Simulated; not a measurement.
**Charge state +1 of Hf_Zn in ZnS (F-43m)**

One charge state (+1) of a substitutional impurity in ZnS (F-43m), run in a cell of 54 host atoms with 1 Zn taken out and 1 Hf put in.

Main program and level: unnamed code; plane-wave PAW DFT, r2SCAN; relaxation and single points of a defect supercell at fixed charge in a uniform background.

## (1) Starting point

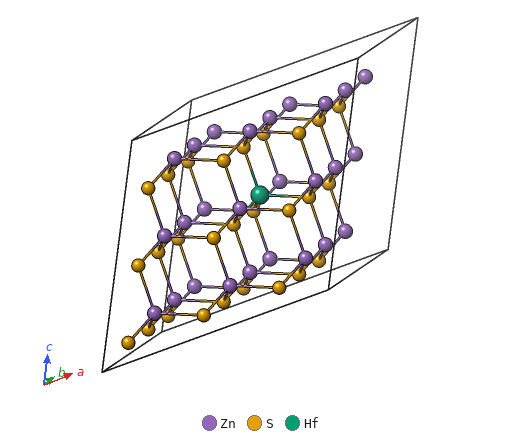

Start, viewed slightly off an axis; zinc purple, sulfur orange, hafnium teal.

The cell holds 54 atoms: 26 Zn, 27 S and 1 Hf. Its edges and angles: a = 11.435 Å, b = 11.435 Å, c = 11.435 Å, α = 60.0°, β = 60.0°, γ = 60.0°. It derives from ZnS (space group F-43m). Nearest the centre at fractional (0.667, 0.333, 0.667): Hf47 at 0.00 Å, S22 at 2.33 Å, S40 at 2.33 Å, S24 at 2.33 Å, S28 at 2.33 Å, Zn43 at 3.81 Å, Zn35 at 3.81 Å, Zn11 at 3.81 Å. The cell carries charge +1.

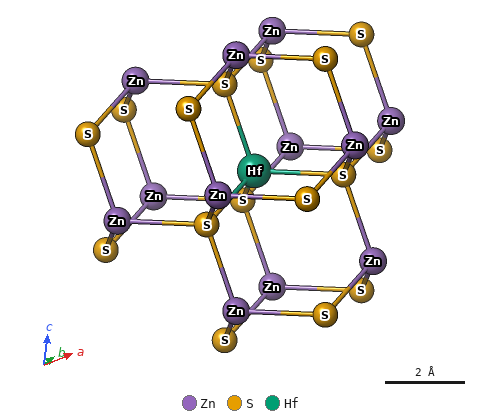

The atoms within 5 Å of the centre.

Known beforehand: the electronic dielectric constant, 6.09, and the static one, 9.21, computed on the host (DFPT, PBEsol, on the r2SCAN cell), and a cell off the functional's own equilibrium shifts the ionic part.

The cell's shortest repeat is 11.4 Å.

Spin is on, and the cell's moment is fixed at 1 μB.

## (2) Geometry, r2SCAN

Random displacements of about 0.05 Å break the site symmetry at the start, so that the relaxation can reach a distorted minimum if there is one. Forces are taken at one point at (¼, ¼, ¼). The cell holds 1 electron fewer than the neutral one, with a uniform background that keeps it neutral on the whole. The electron count is odd, so at least one spin is unpaired; this run locks the moment at 1 μB.

The input, qp1_M1.relax/input.yaml:

```yaml
crystal:
  lattice:
    - [0.0, 8.08548368, 8.08548368]
    - [8.08548368, 0.0, 8.08548368]
    - [8.08548368, 8.08548368, 0.0]
  atoms:
    - { symbol: Zn, position: [0.0, 0.0, 0.0] }
    - { symbol: S, position: [0.25, 0.25, 0.25] }
    - { symbol: Zn, position: [0.0, 0.0, 0.33333333] }
    - { symbol: S, position: [0.25, 0.25, 0.58333333] }
    - { symbol: Zn, position: [0.0, 0.0, 0.66666667] }
    - { symbol: S, position: [0.25, 0.25, 0.91666667] }
    - { symbol: Zn, position: [0.0, 0.33333333, 0.0] }
    - { symbol: S, position: [0.25, 0.58333333, 0.25] }
    - { symbol: Zn, position: [0.0, 0.33333333, 0.33333333] }
    - { symbol: S, position: [0.25, 0.58333333, 0.58333333] }
    - { symbol: Zn, position: [0.0, 0.33333333, 0.66666667] }
    - { symbol: S, position: [0.25, 0.58333333, 0.91666667] }
    - { symbol: Zn, position: [0.0, 0.66666667, 0.0] }
    - { symbol: S, position: [0.25, 0.91666667, 0.25] }
    - { symbol: Zn, position: [0.0, 0.66666667, 0.33333333] }
    - { symbol: S, position: [0.25, 0.91666667, 0.58333333] }
    - { symbol: Zn, position: [0.0, 0.66666667, 0.66666667] }
    - { symbol: S, position: [0.25, 0.91666667, 0.91666667] }
    - { symbol: Zn, position: [0.33333333, 0.0, 0.0] }
    - { symbol: S, position: [0.58333333, 0.25, 0.25] }
    - { symbol: Zn, position: [0.33333333, 0.0, 0.33333333] }
    - { symbol: S, position: [0.58333333, 0.25, 0.58333333] }
    - { symbol: Zn, position: [0.33333333, 0.0, 0.66666667] }
    - { symbol: S, position: [0.58333333, 0.25, 0.91666667] }
    - { symbol: Zn, position: [0.33333333, 0.33333333, 0.0] }
    - { symbol: S, position: [0.58333333, 0.58333333, 0.25] }
    - { symbol: Zn, position: [0.33333333, 0.33333333, 0.33333333] }
    - { symbol: S, position: [0.58333333, 0.58333333, 0.58333333] }
    - { symbol: Zn, position: [0.33333333, 0.33333333, 0.66666667] }
    - { symbol: S, position: [0.58333333, 0.58333333, 0.91666667] }
    - { symbol: Zn, position: [0.33333333, 0.66666667, 0.0] }
    - { symbol: S, position: [0.58333333, 0.91666667, 0.25] }
    - { symbol: Zn, position: [0.33333333, 0.66666667, 0.33333333] }
    - { symbol: S, position: [0.58333333, 0.91666667, 0.58333333] }
    - { symbol: Zn, position: [0.33333333, 0.66666667, 0.66666667] }
    - { symbol: S, position: [0.58333333, 0.91666667, 0.91666667] }
    - { symbol: Zn, position: [0.66666667, 0.0, 0.0] }
    - { symbol: S, position: [0.91666667, 0.25, 0.25] }
    - { symbol: Zn, position: [0.66666667, 0.0, 0.33333333] }
    - { symbol: S, position: [0.91666667, 0.25, 0.58333333] }
    - { symbol: Zn, position: [0.66666667, 0.0, 0.66666667] }
    - { symbol: S, position: [0.91666667, 0.25, 0.91666667] }
    - { symbol: Zn, position: [0.66666667, 0.33333333, 0.0] }
    - { symbol: S, position: [0.91666667, 0.58333333, 0.25] }
    - { symbol: Zn, position: [0.66666667, 0.33333333, 0.33333333] }
    - { symbol: S, position: [0.91666667, 0.58333333, 0.58333333] }
    - { symbol: Hf, position: [0.66666667, 0.33333333, 0.66666667] }
    - { symbol: S, position: [0.91666667, 0.58333333, 0.91666667] }
    - { symbol: Zn, position: [0.66666667, 0.66666667, 0.0] }
    - { symbol: S, position: [0.91666667, 0.91666667, 0.25] }
    - { symbol: Zn, position: [0.66666667, 0.66666667, 0.33333333] }
    - { symbol: S, position: [0.91666667, 0.91666667, 0.58333333] }
    - { symbol: Zn, position: [0.66666667, 0.66666667, 0.66666667] }
    - { symbol: S, position: [0.91666667, 0.91666667, 0.91666667] }
  host:
    repeats: [3, 3, 3]
    atoms:
      - { symbol: Zn, position: [0.0, 0.0, 0.0] }
      - { symbol: S, position: [0.75, 0.75, 0.75] }
total_charge: 1
basis:
  ecutwfc: 500
  xc_grid: 2
hamiltonian:
  xc: r2scan
  pseudopotentials: { kind: paw, paw: { folder: soft_1 } }
kpoints:
  mp_grid: { grid: [1, 1, 1], shift: [0.25, 0.25, 0.25] }
magnetization:
  spin_polarized: true
  initial_magnetization: 1
  spin_locking: { lock_magnetization: hard }
scf:
  occupations: { method: fixed }
  max_iter: 80
output:
  forces: true
  charged_corrections:
    epsilon: 6.09
    static_epsilon: 9.21
    defect_position: [0.666667, 0.333333, 0.666667]
relax:
  f_tol: 0.02
  max_steps: 80
  random_displacement: { amplitude: 0.05, seed: 2748 }
checkpoint:
  write: "../qp1_M1.relax.run"
  compress: false
  write_wavefunctions: true
  write_every: 100000
```

Started as:

```console
$ dft run input.yaml --threads 4 --pin off --max-ram 15073MiB --backend cpu --events-out ev --progress --plain --runs-dir out
```

Numbers of over 12 decimals in the logs are rounded to 6 here.

The log of the run:

```text
[... repeated set-up lines and file paths are left out, and long positions are rounded to six places ...]
Warning: This run holds its total moment fixed (magnetization.spin_locking.lock_magnetization: hard) and mixes its density by anderson or broyden (scf.mixing.algorithm, typed or taken by auto). [...]
Engine: dft, x86_64-unknown-linux-gnu
Pseudopotentials: kind: paw
Pseudopotential: Zn, paw, valence charge 12, recommended cutoff 500 eV (meta_gga), soft_1/Zn.paw
Pseudopotential: S, paw, valence charge 6, recommended cutoff 500 eV (meta_gga), soft_1/S.paw
Pseudopotential: Hf, paw, valence charge 26, recommended cutoff 500 eV (meta_gga), soft_1/Hf.paw
Functional definition: r2SCAN
  parameter k0 = 0.174
  parameter k1 = 0.065
  parameter a1 = 4.9479
  exchange = r2scan_x(k0 = k0, k1 = k1, a1 = a1)
  correlation = r2scan_c
Crystal: 54 atoms, lattice volume = 1057.178 Å³
Basis set: ecut = 500 eV, 26813 PW (Γ), exchange–correlation on 180×180×180 points (8 copies of the dense FFT grid, shifted against one another)
Bands: 304, of which v1, the nominal top of the filled ones, is band 250 counted from 1 (249 counted from 0)
Symmetry: 1 space group operations
k-points: 1
Non-local potential: Zn, projectors of the file, l = 0: 2, l = 1: 2, l = 2: 3, l = 3: 1
Non-local potential: S, projectors of the file, l = 0: 2, l = 1: 2, l = 2: 1
Non-local potential: Hf, projectors of the file, l = 0: 3, l = 1: 2, l = 2: 2, l = 3: 3
PAW form: soft (Blöchl's): semilocal exchange-correlation on the pseudo side does not see the compensation charge
PAW frozen core: Zn, regenerated for the run's functional (the file was generated under x = pbe(κ = 0.804, μ = 0.219515), c = pbe(β = 0.066725))
PAW frozen core: S, regenerated for the run's functional (the file was generated under x = pbe(κ = 0.804, μ = 0.219515), c = pbe(β = 0.066725))
PAW frozen core: Hf, regenerated for the run's functional (the file was generated under x = pbe(κ = 0.804, μ = 0.219515), c = pbe(β = 0.066725))
PAW one-centre angular grid: Zn, 590 points (default); XC on 160 Gauss nodes
PAW one-centre angular grid: S, 302 points (default); XC on 160 Gauss nodes
PAW one-centre angular grid: Hf, 974 points (default); XC on 224 Gauss nodes
Initial density: superposition of atomic densities (chi_scale 0.1, normalization cell, long waves kept (reshape's long-wave potential 0.22 eV rms))
Starting moments: Σ|m| = 1 μB on 54 of 54 sites
Initial wavefunctions: pseudopotential atomic-orbital guess
Functional: x = r2scan, c = r2scan; τ floored in thin density (d = 2e-4 eV/Å³)
SCF iter   1: F=—  HF=-126725.426067 eV  |F-HF|=—  |Δ(HF+E_count)|=         —  Δρ=3.61e-2 (↑3.57e-2 ↓3.61e-2)  dr2=1.21e2  dr2_τ=9.40e-1  dr2_m=2.41e-2  M=1.000 μB ∫|m|=1.022 μB  β_m=1.20  ethr=3.10e-3  ⟨swp⟩=5.0  Hψ=2204  notcnv=0  defer=100
preconditioner: auto → Resta (q_TF=auto, 2.407 Å⁻¹)  ε∞=5.6  [insulator: Δε(μ)=0.028 eV  Ē_g=11.840 eV  n_scr=258 (ndim 8)  ℏωp=25.3 eV  f_vac=0.000  ε∞_Penn≈5.6]
spin=Collinear: Resta preconditioning applied to the charge; magnetization (m = ρ↑ − ρ↓) channel mixes plain (no charge-response kernel on spin).
SCF iter   2: F=—  HF=-126714.968421 eV  |F-HF|=—  |Δ(HF+E_count)|=    1.05e1  Δρ=1.79e-2 (↑1.78e-2 ↓1.79e-2)  dr2=9.27e0  dr2_τ=6.86e-1  dr2_m=7.27e-2  M=1.000 μB ∫|m|=1.177 μB  β_m=1.20  ethr=3.10e-3  ⟨swp⟩=4.0  Hψ=1653  notcnv=0  defer=102  κ⁻¹=1.0e0(r=1)
SCF iter   3: F=—  HF=-126715.106619 eV  |F-HF|=—  |Δ(HF+E_count)|=   1.38e-1  Δρ=1.15e-2 (↑1.14e-2 ↓1.15e-2)  dr2=4.57e0  dr2_τ=1.98e-2  dr2_m=1.50e-3  M=1.000 μB ∫|m|=1.175 μB  β_m=1.20  ethr=1.86e-3  ⟨swp⟩=2.0  Hψ=1094  notcnv=0  defer=100  κ⁻¹=2.0e-2(r=2)
SCF iter   4: F=—  HF=-126714.762468 eV  |F-HF|=—  |Δ(HF+E_count)|=   3.44e-1  Δρ=5.03e-3 (↑5.03e-3 ↓4.99e-3)  dr2=1.01e0  dr2_τ=5.47e-3  dr2_m=2.47e-3  M=1.000 μB ∫|m|=1.188 μB  β_m=1.20  ethr=9.16e-4  ⟨swp⟩=2.5  Hψ=1172  notcnv=0  defer=105  κ⁻¹=4.5e-3(r=3)
SCF iter   5: F=—  HF=-126714.863299 eV  |F-HF|=—  |Δ(HF+E_count)|=   1.01e-1  Δρ=2.26e-3 (↑2.25e-3 ↓2.26e-3)  dr2=2.01e-1  dr2_τ=1.85e-3  dr2_m=3.69e-4  M=1.000 μB ∫|m|=1.156 μB  β_m=1.20  ethr=2.02e-4  ⟨swp⟩=3.0  Hψ=1018  notcnv=0  defer=105  κ⁻¹=3.6e-4(r=4)
SCF iter   6: F=—  HF=-126714.901563 eV  |F-HF|=—  |Δ(HF+E_count)|=   3.83e-2  Δρ=1.27e-3 (↑1.27e-3 ↓1.26e-3)  dr2=5.03e-2  dr2_τ=4.94e-4  dr2_m=8.36e-4  M=1.000 μB ∫|m|=1.152 μB  β_m=1.20  ethr=4.03e-5  ⟨swp⟩=2.5  Hψ=1093  notcnv=0  defer=105  κ⁻¹=1.2e-4(r=5)
SCF iter   7: F=—  HF=-126714.905005 eV  |F-HF|=—  |Δ(HF+E_count)|=   3.44e-3  Δρ=6.46e-4 (↑6.46e-4 ↓5.12e-4)  dr2=1.40e-2  dr2_τ=7.73e-5  dr2_m=2.20e-4  M=1.000 μB ∫|m|=1.157 μB  β_m=1.20  ethr=1.01e-5  ⟨swp⟩=3.0  Hψ=1018  notcnv=0  defer=105  κ⁻¹=4.2e-5(r=6)
SCF iter   8: F=—  HF=-126714.905436 eV  |F-HF|=—  |Δ(HF+E_count)|=   4.31e-4  Δρ=5.37e-4 (↑5.37e-4 ↓4.03e-4)  dr2=1.07e-2  dr2_τ=6.38e-5  dr2_m=9.82e-5  M=1.000 μB ∫|m|=1.158 μB  β_m=1.20  ethr=2.80e-6  ⟨swp⟩=2.0  Hψ=1013  notcnv=0  defer=105  κ⁻¹=6.7e-6(r=7)
SCF iter   9: F=—  HF=-126714.907321 eV  |F-HF|=—  |Δ(HF+E_count)|=   1.89e-3  Δρ=4.77e-4 (↑4.77e-4 ↓3.07e-4)  dr2=5.95e-3  dr2_τ=2.56e-5  dr2_m=8.15e-5  M=1.000 μB ∫|m|=1.157 μB  β_m=1.20  ethr=2.15e-6  ⟨swp⟩=3.0  Hψ=1017  notcnv=0  defer=105  κ⁻¹=5.9e-7(r=8)
SCF iter  10: F=—  HF=-126714.908396 eV  |F-HF|=—  |Δ(HF+E_count)|=   1.08e-3  Δρ=4.77e-4 (↑4.77e-4 ↓3.03e-4)  dr2=5.95e-3  dr2_τ=2.49e-5  dr2_m=8.35e-5  M=1.000 μB ∫|m|=1.157 μB  β_m=1.20  ethr=1.19e-6  ⟨swp⟩=2.0  Hψ=859  notcnv=0  defer=105  κ⁻¹=3.1e-6(r=8)
SCF iter  11: F=—  HF=-126714.908712 eV  |F-HF|=—  |Δ(HF+E_count)|=   3.16e-4  Δρ=4.80e-4 (↑4.80e-4 ↓3.00e-4)  dr2=6.01e-3  dr2_τ=2.43e-5  dr2_m=8.63e-5  M=1.000 μB ∫|m|=1.156 μB  β_m=1.20  ethr=1.19e-6  ⟨swp⟩=2.0  Hψ=765  notcnv=0  defer=105  κ⁻¹=5.5e-7(r=8)
SCF iter  12: F=—  HF=-126714.907811 eV  |F-HF|=—  |Δ(HF+E_count)|=   9.01e-4  Δρ=4.40e-4 (↑4.40e-4 ↓2.81e-4)  dr2=5.07e-3  dr2_τ=2.29e-5  dr2_m=8.20e-5  M=1.000 μB ∫|m|=1.157 μB  β_m=1.20  ethr=1.19e-6  ⟨swp⟩=3.0  Hψ=1016  notcnv=0  defer=105  κ⁻¹=1.8e-6(r=8)
SCF iter  13: F=—  HF=-126714.901281 eV  |F-HF|=—  |Δ(HF+E_count)|=   6.53e-3  Δρ=1.06e-3 (↑1.06e-3 ↓1.69e-4)  dr2=1.21e-2  dr2_τ=2.43e-4  dr2_m=2.21e-3  M=1.000 μB ∫|m|=1.161 μB  β_m=1.20  ethr=1.02e-6  ⟨swp⟩=4.0  Hψ=1521  notcnv=0  defer=105  κ⁻¹=1.4e-5(r=8)
SCF iter  14: F=—  HF=-126714.904710 eV  |F-HF|=—  |Δ(HF+E_count)|=   3.43e-3  Δρ=5.72e-4 (↑5.72e-4 ↓1.36e-4)  dr2=3.41e-3  dr2_τ=8.48e-5  dr2_m=7.42e-4  M=1.000 μB ∫|m|=1.162 μB  β_m=1.20  ethr=1.02e-6  ⟨swp⟩=3.0  Hψ=1641  notcnv=0  defer=105  κ⁻¹=3.2e-5(r=8)
[...]
SCF iter  12: F=—  HF=-126715.774689 eV  |F-HF|=—  |Δ(HF+E_count)|=   4.32e-6  Δρ=7.40e-6 (↑7.40e-6 ↓4.03e-6)  dr2=8.60e-7  dr2_τ=2.39e-8  dr2_m=1.43e-7  M=1.000 μB ∫|m|=1.145 μB  β_m=1.20  ethr=4.13e-10  ⟨swp⟩=3.5  Hψ=1451  notcnv=0  defer=105  κ⁻¹=2.1e-4(r=8)
SCF iter  13: F=—  HF=-126715.774691 eV  |F-HF|=—  |Δ(HF+E_count)|=   1.36e-6  Δρ=6.10e-6 (↑6.10e-6 ↓3.26e-6)  dr2=5.13e-7  dr2_τ=1.41e-8  dr2_m=6.99e-8  M=1.000 μB ∫|m|=1.145 μB  β_m=1.20  ethr=1.72e-10  ⟨swp⟩=3.5  Hψ=1263  notcnv=0  defer=105  κ⁻¹=6.8e-5(r=8)
SCF iter  14: F=—  HF=-126715.774691 eV  |F-HF|=—  |Δ(HF+E_count)|=   6.35e-7  Δρ=3.42e-6 (↑3.42e-6 ↓2.21e-6)  dr2=1.82e-7  dr2_τ=3.89e-9  dr2_m=1.49e-8  M=1.000 μB ∫|m|=1.145 μB  β_m=1.20  ethr=1.03e-10  ⟨swp⟩=3.5  Hψ=1467  notcnv=0  defer=105  κ⁻¹=2.2e-5(r=8)
SCF iter  15: F=—  HF=-126715.774691 eV  |F-HF|=—  |Δ(HF+E_count)|=   6.63e-8  Δρ=1.12e-6 (↑1.12e-6 ↓1.02e-6)  dr2=3.63e-8  dr2_τ=2.86e-10  dr2_m=1.30e-9  M=1.000 μB ∫|m|=1.145 μB  β_m=1.20  ethr=2.00e-11  ⟨swp⟩=5.5  Hψ=2571  notcnv=0  κ⁻¹=6.3e-5(r=8)
SCF iter  16: F=—  HF=-126715.774691 eV  |F-HF|=—  |Δ(HF+E_count)|=   1.55e-8  Δρ=6.79e-7 (↑6.79e-7 ↓5.04e-7)  dr2=1.04e-8  dr2_τ=1.41e-10  dr2_m=7.54e-10  M=1.000 μB ∫|m|=1.145 μB  β_m=1.20  ethr=7.27e-12  ⟨swp⟩=4.0  Hψ=1867  notcnv=0  κ⁻¹=5.5e-5(r=8)
SCF iter  17: F=-126715.774691 eV  HF=-126715.774691 eV  |F-HF|=2.12e-9  |Δ(HF+E_count)|=   1.65e-8  Δρ=4.29e-7 (↑4.29e-7 ↓3.65e-7)  dr2=4.91e-9  dr2_τ=3.74e-11  dr2_m=1.77e-10  M=1.000 μB ∫|m|=1.145 μB  ethr=2.09e-12  ⟨swp⟩=4.0  Hψ=2055  notcnv=0
SCF 6 converged in 17 iterations: F = -126715.774691 eV  dr2 = 4.91e-9
relax step   6: F+E_penalty+E_count = -126715.77469141 eV  Δ(F+E_penalty+E_count) = -2.743e-3 eV  max|allowed force component| = 1.218e-2 eV/Å  Δτ_max = 0.0106 Å  (17 SCF iters, accepted)
NSCF: frozen V_eff on 1 k-points
the band table was solved once a step of the walk had ended and its energy, with any forces and stress, was formed, with the checks that follow a solve (2714 applications of the Hamiltonian). They found nothing against the state; [...]
iter 1 solved again at ethr=1.00e-12 eV; its pass at ethr=3.10e-3 eV (dr2=4.92e-9 eV) is discarded
SCF iter   1: F=—  HF=-126715.774691 eV  |F-HF|=—  |Δ(HF+E_count)|=         —  Δρ=4.29e-7 (↑4.29e-7 ↓3.65e-7)  dr2=4.91e-9  dr2_τ=3.74e-11  dr2_m=1.77e-10  M=1.000 μB ∫|m|=1.145 μB  β_m=1.20  ethr=1.00e-12  ⟨swp⟩=2.5  Hψ=2190  notcnv=0
SCF iter   2: F=-126715.774691 eV  HF=-126715.774691 eV  |F-HF|=6.11e-10  |Δ(HF+E_count)|=   1.72e-9  Δρ=4.14e-7 (↑4.14e-7 ↓2.90e-7)  dr2=4.33e-9  dr2_τ=2.55e-11  dr2_m=9.46e-11  M=1.000 μB ∫|m|=1.145 μB  ethr=1.00e-12  ⟨swp⟩=3.0  Hψ=1367  notcnv=0
SCF 7 converged in 2 iterations: F = -126715.774691 eV  dr2 = 4.33e-9
NSCF: frozen V_eff on 1 k-points
the band table was solved once a step of the walk had ended and its energy, with any forces and stress, was formed, with the checks that follow a solve (1836 applications of the Hamiltonian). They found nothing against the state; [...]
SCF converged after 2 iterations
Stability not checked: this state was not tested for a lower state beside it, because the mixer in use, unlike msr1, does not test its closes by its own steps (another_mixer; see scf.mixing.algorithm and scf.lower_state_search)
Magnetization: 1.0000 μB (250.0000 up, 249.0000 down)
Absolute magnetization: 1.1620 μB (∫|ρ↑−ρ↓|, with the PAW one-centre terms)
Spin contamination: 0.0042 ħ² per cell (⟨S²⟩ above its minimum at these occupations)
Per-site moments (μB) at R_I (Å): [(1.9542671108381974e-5, 0.960364), (-0.000124083, 0.953539), (3.267397390334498e-5, 0.957586), [... 51 left out ...]
Free energy (F): -126715.774691 eV
Harris-Foulkes:  -126715.774691 eV  (|F-HF|=6.11e-10)
Internal energy: -126715.774691 eV  (E = F + TS)
E sigma→0 (E₀):  -126715.774691 eV
Fermi energy:    8.110168 (↑ 8.110168, ↓ 5.771840) eV
--- Per-component energies (eV) ---
  E_band       = -235.864187
  E_kinetic    = 7067.678842
  E_local      = -67692.380536  (includes V_loc(G=0)·N_el)
  E_nonlocal   = 22465.589030
  E_hartree    = 26710.515661
  E_xc         = -4334.243955
  E_vxc        = -4015.668926  (∫ρ·V_xc dr)
  E_paw        = -74203.159642  (= ΣΔE_a)
  E_vpaw       = -11677.126329  (= ΣTr[D̂ρ^β])
  E_aug_tail   = 0.001907  (compensation charges beyond the density's cutoff)
  E_vtau       = 195.010467  (kinetic-family band-sum trace: ∫τ·v_τ [+ j·A + Jᵃ·Aᵃ] dr)
  E_ewald      = -36722.385814
  E_core_change = -7.390186  (= ΣΔE_core)
  E_smearing   = -0.000000  (= −TS)
  E_closure    = -0.000000  (closes the sum)
  E_deformation_potential = 12.233119  (in the stress; not in F)
  Σ components = -126715.774691   (vs F -126715.774691, Δ=0.00e0)
--- Forces (eV/Å), atoms counted from 1 ---
  atom   1  Zn     0.00004425    -0.00043994    -0.00083422
  atom   2  S      0.00493160    -0.00135729    -0.00575519
  [... 8 atoms left out ...]
  atom  11  Zn    -0.00550700     0.00247664    -0.00110446
  [... 10 atoms left out ...]
  atom  22  S     -0.00094958    -0.00527705     0.00589943
  [... 1 atom left out ...]
  atom  24  S     -0.00952387     0.00102600     0.00730275
  atom  25  Zn     0.00243869     0.00136517    -0.00052917
  [... 2 atoms left out ...]
  atom  28  S     -0.00168503    -0.00635111    -0.00652173
  [... 6 atoms left out ...]
  atom  35  Zn    -0.00335089    -0.00028820     0.00326676
  [... 4 atoms left out ...]
  atom  40  S     -0.00175724     0.00793505    -0.00119807
  [... 2 atoms left out ...]
  atom  43  Zn    -0.00250084     0.00303506     0.00109567
  [... 3 atoms left out ...]
  atom  47  Hf     0.00292124     0.00617275    -0.00672549
  [... 5 atoms left out ...]
  atom  53  Zn    -0.00045331     0.00484313     0.00241663
  [... 1 atom left out ...]
  max |Σ_I F_I| component: 7.40e-4 eV/Å
--- Charged-cell corrections in eV (Makov–Payne, q = +1.000 e, ε = 9.210) ---
  F (periodic)     = -126715.774691  (uncorrected; the corrections below are reported, never added to it)
  E_corr1          = +0.221642  (monopole, q²α_M/2εL)
  F Makov-Payne    = -126715.553049  (F + E_corr1; no measured alignment; for a localised charge, not one spread in a band: unchecked)
  no potential alignment in this run, which stands beside a crystal: run the host's input off dft write-host-input, and read the two finished runs by dft place-levels (neither reads a slab, a wire or a sheet, whose cell leaves a vacuum)
--- Band table (eV) ---
  k-point 0 ↑: bands = ["-57.0539", "-25.2686", "-25.2564", "-25.0801", [... 296 left out ...] "12.9536", "13.0003", "13.0339", "13.0353"]
  k-point 0 ↓: bands = ["-56.8014", "-25.0045", "-24.9735", "-24.3919", [... 296 left out ...] "12.9675", "13.0134", "13.0513", "13.0571"]
--- Relaxed structure (6 steps of the walk, 4 accepted, 0 SCFs on fresh bases) ---
  F+E_penalty+E_count = -126715.77469141 eV   max|allowed force component| = 1.218e-2 eV/Å
  atoms:
    - { symbol: Zn, position: [-0.000429, -0.000470, 0.000396] }
    - { symbol: S, position: [0.249909, 0.250135, 0.250762] }
    [... 8 atoms left out ...]
    - { symbol: Zn, position: [0.004321, 0.336908, 0.669744] }
    [... 10 atoms left out ...]
    - { symbol: S, position: [0.575370, 0.250053, 0.582868] }
    [... 1 atom left out ...]
    - { symbol: S, position: [0.579678, 0.242761, 0.928014] }
    - { symbol: Zn, position: [0.325616, 0.334839, 0.003262] }
    [... 2 atoms left out ...]
    - { symbol: S, position: [0.579728, 0.595393, 0.575533] }
    [... 6 atoms left out ...]
    - { symbol: Zn, position: [0.325437, 0.670593, 0.667745] }
    [... 4 atoms left out ...]
    - { symbol: S, position: [0.928405, 0.249208, 0.581941] }
    [... 2 atoms left out ...]
    - { symbol: Zn, position: [0.667055, 0.334422, 0.003291] }
    [... 3 atoms left out ...]
    - { symbol: Hf, position: [0.667637, 0.334690, 0.667223] }
    [... 5 atoms left out ...]
    - { symbol: Zn, position: [0.666939, 0.670768, 0.667070] }
    [... 1 atom left out ...]
```

It took 8.5 min on 4 threads of Intel Xeon 6975P-C (Granite Rapids), shared host; peak memory 5.1 GiB.

[end of part 1 of 2]

[Logs are printed without paths, hosts, clocks, repeated set-up lines and the standing remarks that a program may print on its own settings, such as how far it seeks lower states.]

[Hosts, paths, dates, database ids (printed as entryN), source tags and the programs' standing remarks are cut or masked in the printed files.]

[A defect's name tells the site on which it was built; relaxed atoms can leave that site.]

[For some hosts the program warned that the k-mesh of the response run may be too coarse for force constants and the static dielectric constant; such warnings are not shown here.]
